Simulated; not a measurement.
# RuF (doublet): correlated methods under varied settings

Aim: run RuF (doublet) at one geometry under a spread of methods and options, and see what each costs and gives.

Program: an electronic-structure code, Gaussian basis. Level of theory: the settings change from run to run. These are calculated values, not measurements.

16 further runs of the same task are left out: 9 for a known fault of the program, 2 that didn't finish, 5 set aside as unsound or not needed.

### 1 The system

The geometry is a PBE0/def2-TZVP stationary point (not a proven minimum) of the parent state, kept for this charge and spin. No spin-orbit coupling is included. Elements past krypton take def2 core potentials.

2 atoms, charge 0, spin multiplicity 2.

Atoms are counted from 1 here; the program's logs count them from 0.

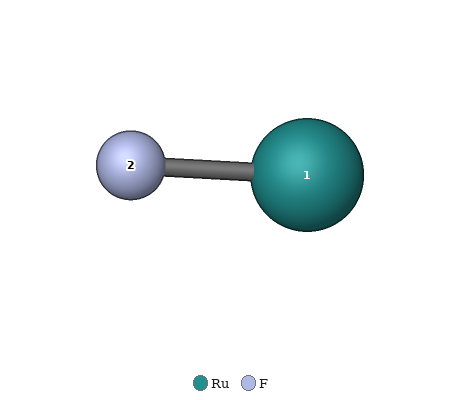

The geometry (ruthenium teal, fluorine light blue); atoms are numbered from 1 in the order of the file.

### 2 HF/def2-SVP

Contents of in.yaml:

```yaml
crystal:
  periodic: [false, false, false]
  atoms:
    - {symbol: Ru, position_ang: [0.000000, 0.000000, 0.000000]}
    - {symbol: F, position_ang: [0.000000, 0.000000, 1.895800]}
basis:
  gaussian: {orbitals: def2-SVP}
magnetization: {spin_polarized: false, initial_magnetization: 1}
hamiltonian: {xc: hf, pseudopotentials: {relativity: scalar}}
output: {orbitals: {seedname: orbitals}}
```

On the command line:

```console
> dft run in.yaml --threads 1 --pin off --events-out ev --progress --plain --max-ram 2393MiB
```

Output, cut to the lines that bear on the results:

```text
Functional definition: HF
  name "HF"
  cite "Fock, Z. Phys. 61, 126 (1930) doi:10.1007/BF01340294"
  parent pbe
[...]
458 factors; integrals over basis functions are off by at most 8.8e-4 eV
[...]
mean field -5264.63628421 eV, -193.4718149462 hartree, gradient 2.0e-6 eV, S^2 0.750000; 7 other end points of the search recorded, 0 dependent functions left out
reference -5264.63628421 eV, -193.4718149462 hartree; 13, 12 occupied and 32, 33 virtual orbitals, 458 factors
Total energy: -5264.63628421 eV, -193.4718149462 hartree
Relativity: scalar
```

Run time: 6 s. Hardware: 1 thread of AMD EPYC, shared host.

### 3 MP2 on UHF/def2-SVP

Contents of in.yaml:

```yaml
crystal:
  periodic: [false, false, false]
  atoms:
    - {symbol: Ru, position_ang: [0.000000, 0.000000, 0.000000]}
    - {symbol: F, position_ang: [0.000000, 0.000000, 1.895800]}
basis:
  gaussian: {orbitals: def2-SVP}
magnetization: {spin_polarized: true, initial_magnetization: 1}
correlation: {method: mp2, electrons: outside_noble_gas}
accuracy: high
```

The command is unchanged.

Output, cut to the lines that bear on the results:

```text
Functional definition: HF
  name "HF"
  cite "Fock, Z. Phys. 61, 126 (1930) doi:10.1007/BF01340294"
  parent pbe
[...]
838 factors; integrals over basis functions are off by at most 3.1e-9 eV
[...]
mean field -5263.11569570 eV, -193.4159343489 hartree, gradient 1.4e-8 eV, S^2 1.757572; 30 other end points of the search recorded, 0 dependent functions left out
5 core orbitals not correlated: weight in the atoms' cores, before any rotation towards them, 0.997 or more for the frozen orbitals, at most 0.002 for the correlated occupied ones
reference -5263.11569570 eV, -193.4159343489 hartree; 8, 7 occupied and 32, 33 virtual orbitals, 838 factors
second order -8.88885880 eV of doubles, -0.00000000 eV of singles
Total energy: -5272.00455449 eV, -193.7425938846 hartree
```

Wall time 32 s (1 thread of AMD EPYC, shared host).

From the report: ⟨S²⟩ of the determinant 1.758 (pure doublet: 0.75). The determinant is far from a pure spin state, so its energy mixes those of several spin states (harmless only where they are near-degenerate, as at dissociation).

### 4 MP2 on ROHF/def2-SVP

in.yaml, as its differences from that of step 3:

```diff
@@ -7,4 +7,4 @@
   gaussian: {orbitals: def2-SVP}
-magnetization: {spin_polarized: true, initial_magnetization: 1}
+magnetization: {spin_polarized: false, initial_magnetization: 1}
 correlation: {method: mp2, electrons: outside_noble_gas}
-accuracy: high
+output: {forces: true}
```

Launched as before.

Output, cut to the lines that bear on the results:

```text
Functional definition: HF
  name "HF"
  cite "Fock, Z. Phys. 61, 126 (1930) doi:10.1007/BF01340294"
  parent pbe
[...]
458 factors; integrals over basis functions are off by at most 8.8e-4 eV
[...]
mean field -5262.43015532 eV, -193.3907412049 hartree, gradient 2.3e-6 eV, S^2 0.750000; 20 other end points of the search recorded, 0 dependent functions left out
[...]
unrestricted determinant -5263.11535423 eV, -193.4159218001 hartree, S^2 1.7576
5 core orbitals not correlated: weight in the atoms' cores, before any rotation towards them, 0.997 or more for the frozen orbitals, at most 0.002 for the correlated occupied ones
reference -5262.43015532 eV, -193.3907412049 hartree; 8, 7 occupied and 32, 33 virtual orbitals, 458 factors
second order -8.99113323 eV of doubles, -0.00290156 eV of singles
[...]
Total energy: -5271.42419012 eV, -193.7212658871 hartree
Atom 0 at     0.000000     0.000000     0.000000 Å, force     0.000000    -0.000000    -0.454231 eV/Å
Atom 1 at     0.000000     0.000000     1.895800 Å, force    -0.000000     0.000000     0.454231 eV/Å
Dipole moment:     0.000000     0.000000    -0.903818 e Å
```

It took 13 s on 1 thread of AMD EPYC, shared host.

### 5 All runs side by side

| level | correlated | functions | energy (eV) | time |
| --- | --- | --- | --- | --- |
| HF/def2-SVP (relativity set) |  | 45 | -5264.6363 | 6 s |
| MP2 on UHF/def2-SVP | outside noble gas | 45 | -5272.0046 | 32 s |
| MP2 on ROHF/def2-SVP | outside noble gas | 45 | -5271.4242 | 13 s |

### 6 Summary of results

| quantity | value |
| --- | --- |
| runs | 3 |
| quickest | HF/def2-SVP (relativity set), 6 s |
| slowest | MP2 on UHF/def2-SVP, 32 s |

In words: Total energies in different bases, with other cores or another treatment of relativity can't be set against each other. MP2 on UHF/def2-SVP took 5 times as long as HF/def2-SVP (relativity set); the jobs differ in more than the method.
